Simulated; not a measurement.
# ε₂ of Cu₃N by PBE, r²SCAN and PBEsol

Cu₃N (space group Pm3̄m, No. 221), with a = 3.807 Å. The same cell was run with PBE, r²SCAN and PBEsol on 10 × 10 × 10 k-points with the bands interpolated in between, for independent particles. The plot shows ε₂.

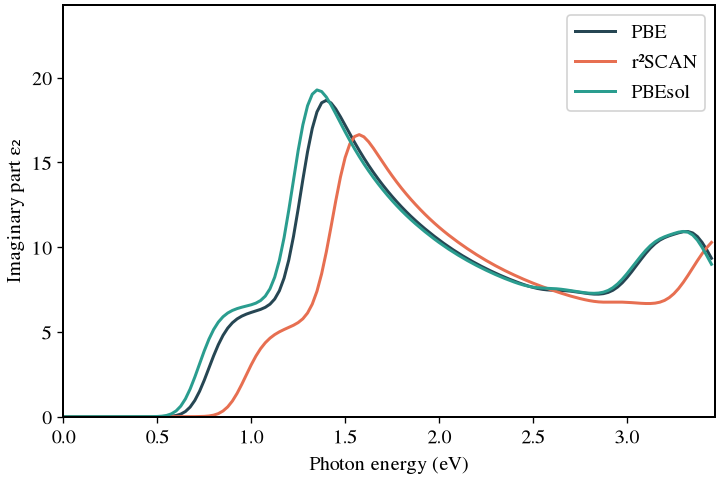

| functional | smallest vertical gap (eV) | ε∞ | one peak of ε₂ (eV) |
| --- | --- | --- | --- |
| PBE | 0.69 | 14.67 | 1.4 |
| r²SCAN | 0.85 | 12.60 | 1.6 |
| PBEsol | 0.64 | 15.33 | 1.4 |

r²SCAN opens the widest vertical gap, 0.85 eV, 0.21 eV more than PBEsol, and has the lowest ε∞. Moved up by 0.25 eV, the curve of PBEsol stays within 16 % of the tallest peak from that of r²SCAN. Local fields are left out. With PBE the smallest gap of all, 0.16 eV, is indirect; the weak absorption that sets in there needs phonons and is missing here. All of these functionals as a rule give too small a gap.

Values given without a source come from calculations.

What the underlying runs cost (SCF, optical response and bands, Cu3N, 4 atoms, k-mesh 6×6×6, dense mesh 10×10×10), all on 4 threads of Intel Xeon at 2.50GHz (Skylake/Cascade Lake), shared host:

| level | cutoff | wall time |
| --- | --- | --- |
| PBEsol | 420 eV | 49 s |
| r2SCAN | 500 eV | 63 s |
| PBE | 420 eV | 42 s |
